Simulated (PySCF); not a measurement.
# TiF4: fields and orbitals, part 3 of 3

Aim: take TiF4 and analyse its density (charges, bond critical points, surface potential), see where an electron leaves and enters and measure its response to a uniform field.

PySCF 2.14.0; Gaussian basis, gas phase. Earlier steps stand in the parts before.

### Step 5. Response to an electric field (wB97X/def2-tzvp)

Contents of input.py:

```python
import numpy as np
from pyscf import gto, scf, dft
from pyscf.scf import atom_ks, atom_hf
from scipy.linalg import block_diag

def solve(mol, dm0=None, hcore=None):
    mf = (dft.UKS if mol.spin else dft.RKS)(mol, xc='wb97x')
    mf.grids.level = 3
    mf = mf.density_fit(auxbasis='def2-universal-jkfit')
    mf.conv_tol, mf.max_cycle = 1e-8, 80
    if hcore is not None:
        mf.get_hcore = lambda *args: hcore
    mf.kernel(dm0)
    if not mf.converged:
        mf = mf.newton().run(mf.mo_coeff, mf.mo_occ, max_cycle=30)
    assert mf.converged, 'SCF not converged'
    return mf

mol = gto.M(atom='''
F      0.97741    -0.81381    -1.11596
Ti    -0.00019     0.00001    -0.00008
F      0.97743     0.81380     1.11604
F     -0.97717    -1.11651     0.81350
F     -0.97720     1.11649    -0.81338
''', basis='def2-tzvp', charge=0, spin=0, verbose=4)
field = np.array([0.004, 0.0, 0.0])  # atomic units
mol.set_common_orig(mol.atom_charges() @ mol.atom_coords() / mol.atom_charges().sum())
mf = solve(mol)
out = dict(dm0=mf.make_rdm1(), d0=mf.dip_moment(unit='AU'), e0=mf.e_tot)
for name, sign in (('p', 1), ('m', -1)):
    h = mf.get_hcore() + sign * np.einsum('x,xij->ij', field, mol.intor('int1e_r'))
    mi = solve(mol, mf.make_rdm1(), h)
    out.update({'dm' + name: mi.make_rdm1(), 'd' + name: mi.dip_moment(unit='AU'), 'e' + name: mi.e_tot})
# spherically averaged free atoms, for the promolecule
atm = atom_ks.get_atm_nrks(mol, xc='wb97x')
pro = block_diag(*[(atm[a[0]][2] * atm[a[0]][3]) @ atm[a[0]][2].T for a in mol._atom])
np.savez('result.npz', pro=pro, **out)
```

Command:

```console
OMP_NUM_THREADS=1 python input.py
```

Output:

```text
[ENV] PYSCF_TMPDIR <dir>
[ENV] PYSCF_MAX_MEMORY 2200
[INPUT] verbose = 4
[INPUT] num. atoms = 5
[INPUT] num. electrons = 58
[INPUT] charge = 0
[INPUT] spin (= nelec alpha-beta = 2S) = 0
[INPUT] symmetry False subgroup None
[INPUT] Mole.unit = angstrom
[INPUT] Symbol           X                Y                Z      unit          X                Y                Z       unit  Magmom
[INPUT]  1 F      0.977410000000  -0.813810000000  -1.115960000000 AA    1.847037211411  -1.537878017432  -2.108858765970 Bohr   0.0
[INPUT]  2 Ti    -0.000190000000   0.000010000000  -0.000080000000 AA   -0.000359047964   0.000018897261  -0.000151178090 Bohr   0.0
[INPUT]  3 F      0.977430000000   0.813800000000   1.116040000000 AA    1.847075005934   1.537859120171   2.109009944060 Bohr   0.0
[INPUT]  4 F     -0.977170000000  -1.116510000000   0.813500000000 AA   -1.846583677141  -2.109898115338   1.537292202334 Bohr   0.0
[INPUT]  5 F     -0.977200000000   1.116490000000  -0.813380000000 AA   -1.846640368925   2.109860320816  -1.537065435199 Bohr   0.0

nuclear repulsion = 340.764187987407
number of shells = 59
number of NR pGTOs = 276
number of NR cGTOs = 169
basis = def2-tzvp
ecp = {}

******** <class 'pyscf.df.df_jk.DFRKS'> ********
method = DFRKS
initial guess = minao
damping factor = 0
level_shift factor = 0
DIIS = <class 'pyscf.scf.diis.CDIIS'>
diis_start_cycle = 1
diis_space = 8
diis_damp = 0
SCF conv_tol = 1e-08
SCF conv_tol_grad = None
SCF max_cycles = 80
direct_scf = False
XC library pyscf.dft.libxc version 7.0.0
    S. Lehtola, C. Steigemann, M. J.T. Oliveira, and M. A.L. Marques.,  SoftwareX 7, 1–5 (2018)
XC functionals = wb97x
    J.-D. Chai and M. Head-Gordon.,  J. Chem. Phys. 128, 084106 (2008)
radial grids:
    Treutler-Ahlrichs [JCP 102, 346 (1995); DOI:10.1063/1.469408] (M4) radial grids

becke partition: Becke, JCP 88, 2547 (1988); DOI:10.1063/1.454033
pruning grids: <function nwchem_prune at 0x71f70bd8b600>
grids dens level: 3
symmetrized grids: False
atomic radii adjust function: <function treutler_atomic_radii_adjust at 0x71f70bd8bba0>
small_rho_cutoff = 0
Set gradient conv threshold to 0.0001
Initial guess from minao.
tot grids = 77952
******** <class 'pyscf.df.df.DF'> ********
auxbasis = def2-universal-jkfit
******** <class 'pyscf.df.df.DF'> ********
auxbasis = auxmol.basis = def2-universal-jkfit
init E= -1248.85782588228
  HOMO = -0.623663349009668  LUMO = -0.0679183283706642  gap/eV = 15.12259
cycle= 1 E= -1248.79845528618  delta_E= 0.0594  |g|= 1.52  |ddm|= 2.26
  HOMO = -0.431071172236828  LUMO = -0.242324881782212  gap/eV = 5.13605
cycle= 2 E= -1246.18734080817  delta_E= 2.61  |g|= 4.98  |ddm|= 2.04
  HOMO = -0.507683829256239  LUMO = -0.00269719360911108  gap/eV = 13.74139
cycle= 3 E= -1249.19282428826  delta_E= -3.01  |g|= 0.44  |ddm|= 1.37
  HOMO = -0.560454036233584  LUMO = -0.0393298128300306  gap/eV = 14.18051
cycle= 4 E= -1249.21342805493  delta_E= -0.0206  |g|= 0.12  |ddm|= 0.166
  HOMO = -0.554816731963694  LUMO = -0.00709361597105613  gap/eV = 14.90431
cycle= 5 E= -1249.21563535236  delta_E= -0.00221  |g|= 0.0205  |ddm|= 0.0589
  HOMO = -0.555823478747365  LUMO = -0.00485841313945824  gap/eV = 14.99252
cycle= 6 E= -1249.215708092  delta_E= -7.27e-05  |g|= 0.00151  |ddm|= 0.0133
  HOMO = -0.555860519738242  LUMO = -0.00476084282300491  gap/eV = 14.99619
cycle= 7 E= -1249.21570943496  delta_E= -1.34e-06  |g|= 0.000627  |ddm|= 0.00273
  HOMO = -0.555830043039786  LUMO = -0.00480442056643701  gap/eV = 14.99417
cycle= 8 E= -1249.21570956978  delta_E= -1.35e-07  |g|= 0.000396  |ddm|= 0.000751
  HOMO = -0.555853343652082  LUMO = -0.00480191295708998  gap/eV = 14.99487
cycle= 9 E= -1249.2157096015  delta_E= -3.17e-08  |g|= 9.67e-05  |ddm|= 0.00025
  HOMO = -0.555846744318435  LUMO = -0.00478596210266235  gap/eV = 14.99513
cycle= 10 E= -1249.21570960606  delta_E= -4.56e-09  |g|= 2.47e-05  |ddm|= 0.00013
  HOMO = -0.555846949666511  LUMO = -0.00479411718565121  gap/eV = 14.99491
Extra cycle  E= -1249.21570960613  delta_E= -6.53e-11  |g|= 3.16e-05  |ddm|= 2.96e-05
converged SCF energy = -1249.21570960613
Dipole moment(X, Y, Z, A.U.): -0.00131,  0.00009, -0.00070

******** <class 'pyscf.df.df_jk.DFRKS'> ********
method = DFRKS
initial guess = minao
damping factor = 0
level_shift factor = 0
DIIS = <class 'pyscf.scf.diis.CDIIS'>
diis_start_cycle = 1
diis_space = 8
diis_damp = 0
SCF conv_tol = 1e-08
SCF conv_tol_grad = None
SCF max_cycles = 80
direct_scf = False
XC library pyscf.dft.libxc version 7.0.0
    S. Lehtola, C. Steigemann, M. J.T. Oliveira, and M. A.L. Marques.,  SoftwareX 7, 1–5 (2018)
XC functionals = wb97x
    J.-D. Chai and M. Head-Gordon.,  J. Chem. Phys. 128, 084106 (2008)
radial grids:
    Treutler-Ahlrichs [JCP 102, 346 (1995); DOI:10.1063/1.469408] (M4) radial grids

becke partition: Becke, JCP 88, 2547 (1988); DOI:10.1063/1.454033
pruning grids: <function nwchem_prune at 0x71f70bd8b600>
grids dens level: 3
symmetrized grids: False
atomic radii adjust function: <function treutler_atomic_radii_adjust at 0x71f70bd8bba0>
small_rho_cutoff = 0
Overwritten attributes  get_hcore  of <class 'pyscf.df.df_jk.DFRKS'>
Set gradient conv threshold to 0.0001
tot grids = 77952
******** <class 'pyscf.df.df.DF'> ********
auxbasis = def2-universal-jkfit
******** <class 'pyscf.df.df.DF'> ********
auxbasis = auxmol.basis = def2-universal-jkfit
init E= -1249.21570434695
  HOMO = -0.550979453212783  LUMO = -0.00478251059195193  gap/eV = 14.86278
cycle= 1 E= -1249.21587442012  delta_E= -0.00017  |g|= 0.0184  |ddm|= 0.035
  HOMO = -0.5552220516281  LUMO = -0.00468896575700045  gap/eV = 14.98077
cycle= 2 E= -1249.21585032696  delta_E= 2.41e-05  |g|= 0.0239  |ddm|= 0.0168
  HOMO = -0.553440872019786  LUMO = -0.0048074806524647  gap/eV = 14.92907
cycle= 3 E= -1249.21592901675  delta_E= -7.87e-05  |g|= 0.00149  |ddm|= 0.00878
  HOMO = -0.553524562094045  LUMO = -0.00473972277775455  gap/eV = 14.93320
cycle= 4 E= -1249.21592946348  delta_E= -4.47e-07  |g|= 0.00056  |ddm|= 0.00131
  HOMO = -0.553513866875432  LUMO = -0.00481831615101528  gap/eV = 14.93077
cycle= 5 E= -1249.21592951829  delta_E= -5.48e-08  |g|= 0.000448  |ddm|= 0.00074
  HOMO = -0.553539310634734  LUMO = -0.00476890196062341  gap/eV = 14.93280
cycle= 6 E= -1249.21592954854  delta_E= -3.02e-08  |g|= 8.65e-05  |ddm|= 0.00024
  HOMO = -0.553539447485476  LUMO = -0.00477564944981218  gap/eV = 14.93262
cycle= 7 E= -1249.21592954995  delta_E= -1.41e-09  |g|= 9.22e-06  |ddm|= 6.33e-05
  HOMO = -0.553540674990175  LUMO = -0.00477548607803005  gap/eV = 14.93266
Extra cycle  E= -1249.21592955  delta_E= -5.93e-11  |g|= 6.28e-06  |ddm|= 1.6e-05
converged SCF energy = -1249.21592955
Dipole moment(X, Y, Z, A.U.):  0.11128,  0.00009, -0.00070

******** <class 'pyscf.df.df_jk.DFRKS'> ********
method = DFRKS
initial guess = minao
damping factor = 0
level_shift factor = 0
DIIS = <class 'pyscf.scf.diis.CDIIS'>
diis_start_cycle = 1
diis_space = 8
diis_damp = 0
SCF conv_tol = 1e-08
SCF conv_tol_grad = None
SCF max_cycles = 80
direct_scf = False
XC library pyscf.dft.libxc version 7.0.0
    S. Lehtola, C. Steigemann, M. J.T. Oliveira, and M. A.L. Marques.,  SoftwareX 7, 1–5 (2018)
XC functionals = wb97x
    J.-D. Chai and M. Head-Gordon.,  J. Chem. Phys. 128, 084106 (2008)
radial grids:
    Treutler-Ahlrichs [JCP 102, 346 (1995); DOI:10.1063/1.469408] (M4) radial grids

becke partition: Becke, JCP 88, 2547 (1988); DOI:10.1063/1.454033
pruning grids: <function nwchem_prune at 0x71f70bd8b600>
grids dens level: 3
symmetrized grids: False
atomic radii adjust function: <function treutler_atomic_radii_adjust at 0x71f70bd8bba0>
small_rho_cutoff = 0
Set gradient conv threshold to 0.0001
tot grids = 77952
******** <class 'pyscf.df.df.DF'> ********
auxbasis = def2-universal-jkfit
******** <class 'pyscf.df.df.DF'> ********
auxbasis = auxmol.basis = def2-universal-jkfit
init E= -1249.21571486529
  HOMO = -0.551057903307726  LUMO = -0.00478051447540136  gap/eV = 14.86496
cycle= 1 E= -1249.21588495552  delta_E= -0.00017  |g|= 0.0184  |ddm|= 0.035
  HOMO = -0.5552796540054  LUMO = -0.0046922921137969  gap/eV = 14.98225
cycle= 2 E= -1249.21586089832  delta_E= 2.41e-05  |g|= 0.0239  |ddm|= 0.0168
  HOMO = -0.553510579878524  LUMO = -0.00480698591824189  gap/eV = 14.93099
cycle= 3 E= -1249.21593951904  delta_E= -7.86e-05  |g|= 0.00149  |ddm|= 0.00877
  HOMO = -0.553593508952807  LUMO = -0.00474025894911477  gap/eV = 14.93506
cycle= 4 E= -1249.21593996597  delta_E= -4.47e-07  |g|= 0.000556  |ddm|= 0.0013
  HOMO = -0.55358323080129  LUMO = -0.00481775220724233  gap/eV = 14.93267
cycle= 5 E= -1249.21594002091  delta_E= -5.49e-08  |g|= 0.000442  |ddm|= 0.00074
  HOMO = -0.553608460977709  LUMO = -0.00476873761752674  gap/eV = 14.93469
cycle= 6 E= -1249.21594005037  delta_E= -2.95e-08  |g|= 8.74e-05  |ddm|= 0.000238
  HOMO = -0.553608515527656  LUMO = -0.00477559406928079  gap/eV = 14.93450
cycle= 7 E= -1249.2159400518  delta_E= -1.43e-09  |g|= 9.22e-06  |ddm|= 6.33e-05
  HOMO = -0.553609744378795  LUMO = -0.00477542819229219  gap/eV = 14.93454
Extra cycle  E= -1249.21594005186  delta_E= -6.05e-11  |g|= 6.3e-06  |ddm|= 1.6e-05
converged SCF energy = -1249.21594005186
Dipole moment(X, Y, Z, A.U.): -0.11390,  0.00009, -0.00070
Spherically averaged atomic KS for {'F', 'Ti'}

******** <class 'pyscf.scf.atom_ks.AtomSphAverageRKS'> ********
method = AtomSphAverageRKS
initial guess = vsap
damping factor = 0
level_shift factor = 0
diis_start_cycle = 1
diis_space = 12
SCF conv_tol = 1e-09
SCF conv_tol_grad = None
SCF max_cycles = 50
direct_scf = True
direct_scf_tol = 1e-13
XC library pyscf.dft.libxc version 7.0.0
    S. Lehtola, C. Steigemann, M. J.T. Oliveira, and M. A.L. Marques.,  SoftwareX 7, 1–5 (2018)
XC functionals = wb97x
    J.-D. Chai and M. Head-Gordon.,  J. Chem. Phys. 128, 084106 (2008)
radial grids:
    Treutler-Ahlrichs [JCP 102, 346 (1995); DOI:10.1063/1.469408] (M4) radial grids

becke partition: Becke, JCP 88, 2547 (1988); DOI:10.1063/1.454033
pruning grids: <function nwchem_prune at 0x71f70bd8b600>
grids dens level: 3
symmetrized grids: False
atomic radii adjust function: <function treutler_atomic_radii_adjust at 0x71f70bd8bba0>
User specified grid scheme (100, 434)
small_rho_cutoff = 0
Set gradient conv threshold to 3.16228e-05
tot grids = 25232
init E= 241.202562870745
cycle= 1 E= 241.198413863118  delta_E= -0.00415  |g|=    0  |ddm|= 0.0981
cycle= 2 E= 241.198176324697  delta_E= -0.000238  |g|=    0  |ddm|= 0.0403
cycle= 3 E= 241.197822427447  delta_E= -0.000354  |g|=    0  |ddm|= 0.0215
cycle= 4 E= 241.197819112245  delta_E= -3.32e-06  |g|=    0  |ddm|= 0.00504
cycle= 5 E= 241.197813854506  delta_E= -5.26e-06  |g|=    0  |ddm|= 0.00256
cycle= 6 E= 241.197813815955  delta_E= -3.86e-08  |g|=    0  |ddm|= 0.000549
cycle= 7 E= 241.197813754426  delta_E= -6.15e-08  |g|=    0  |ddm|= 0.000277
cycle= 8 E= 241.197813753986  delta_E= -4.39e-10  |g|=    0  |ddm|= 5.88e-05
Extra cycle  E= 241.197813753715  delta_E= -2.72e-10  |g|=    0  |ddm|= 4.65e-05
Atomic HF for atom  F  converged. SCF energy = 241.197813753715

******** <class 'pyscf.scf.atom_ks.AtomSphAverageRKS'> ********
method = AtomSphAverageRKS
initial guess = vsap
damping factor = 0
level_shift factor = 0
diis_start_cycle = 1
diis_space = 12
SCF conv_tol = 1e-09
SCF conv_tol_grad = None
SCF max_cycles = 50
direct_scf = True
direct_scf_tol = 1e-13
XC library pyscf.dft.libxc version 7.0.0
    S. Lehtola, C. Steigemann, M. J.T. Oliveira, and M. A.L. Marques.,  SoftwareX 7, 1–5 (2018)
XC functionals = wb97x
    J.-D. Chai and M. Head-Gordon.,  J. Chem. Phys. 128, 084106 (2008)
radial grids:
    Treutler-Ahlrichs [JCP 102, 346 (1995); DOI:10.1063/1.469408] (M4) radial grids

becke partition: Becke, JCP 88, 2547 (1988); DOI:10.1063/1.454033
pruning grids: <function nwchem_prune at 0x71f70bd8b600>
grids dens level: 3
symmetrized grids: False
atomic radii adjust function: <function treutler_atomic_radii_adjust at 0x71f70bd8bba0>
User specified grid scheme (100, 434)
small_rho_cutoff = 0
Set gradient conv threshold to 3.16228e-05
tot grids = 23144
init E= -508.260024859487
cycle= 1 E= -508.265900337278  delta_E= -0.00588  |g|=    0  |ddm|= 0.691
cycle= 2 E= -508.264229104421  delta_E= 0.00167  |g|=    0  |ddm|= 0.254
cycle= 3 E= -508.274438449601  delta_E= -0.0102  |g|=    0  |ddm|= 0.168
cycle= 4 E= -508.274464354155  delta_E= -2.59e-05  |g|=    0  |ddm|= 0.0427
cycle= 5 E= -508.274467644895  delta_E= -3.29e-06  |g|=    0  |ddm|= 0.0137
cycle= 6 E= -508.274470399501  delta_E= -2.75e-06  |g|=    0  |ddm|= 0.00828
cycle= 7 E= -508.274471581834  delta_E= -1.18e-06  |g|=    0  |ddm|= 0.00267
cycle= 8 E= -508.27447175096  delta_E= -1.69e-07  |g|=    0  |ddm|= 0.00248
cycle= 9 E= -508.27447190828  delta_E= -1.57e-07  |g|=    0  |ddm|= 0.000693
cycle= 10 E= -508.274471908233  delta_E= 4.75e-11  |g|=    0  |ddm|= 0.000604
Extra cycle  E= -508.274471906414  delta_E= 1.82e-09  |g|=    0  |ddm|= 0.000332
Atomic HF for atom  Ti  converged. SCF energy = -508.274471906414
```

Run time: 24 s. Hardware: 1 thread of Intel Xeon 6975P-C (Granite Rapids), shared host; peak memory 0.82 GiB.

### Step 6. What the saved matrices give

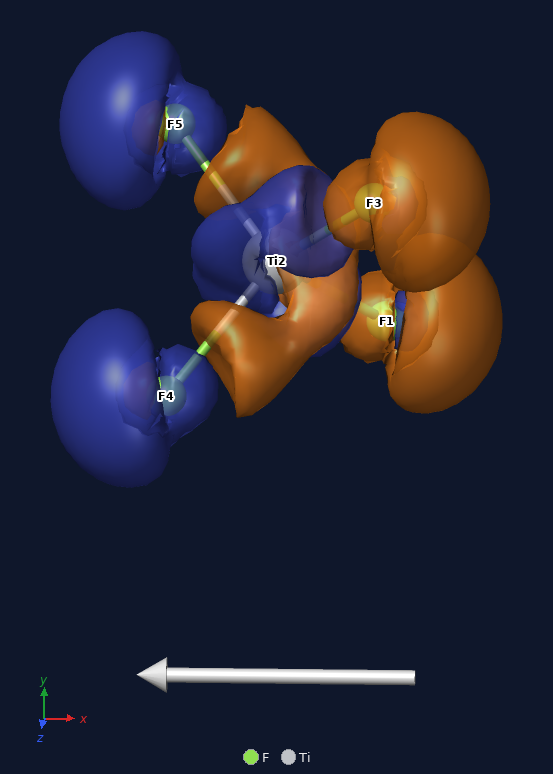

Change of the electron density in a uniform field of 0.21 V/Å along −x (arrow), surfaces at ±0.0015 e/Å³ (orange: gain, blue: loss).

**How large is the response?**

The induced dipole is 0.29 D (along the field); α along this axis, from the fields in both directions, is 28 bohr³ (4.2 Å³).

### Step 7. Results

This closing draws on all 3 parts.

| quantity | value |
| --- | --- |
| dipole moment (wB97X/def2-tzvp) | 0.00 D |
| HOMO, LUMO (wB97X/def2-tzvp) | -15.12, -0.13 eV |
| polarisability along the field (wB97X/def2-tzvp) | 28.1 bohr³ |

What this shows: At wB97X/def2-tzvp: The highest Hirshfeld charge is on Ti2 (+0.87 e), the lowest on F1, F3, F4 and F5 (−0.22 e). All values hold at the given geometry, in the gas phase.
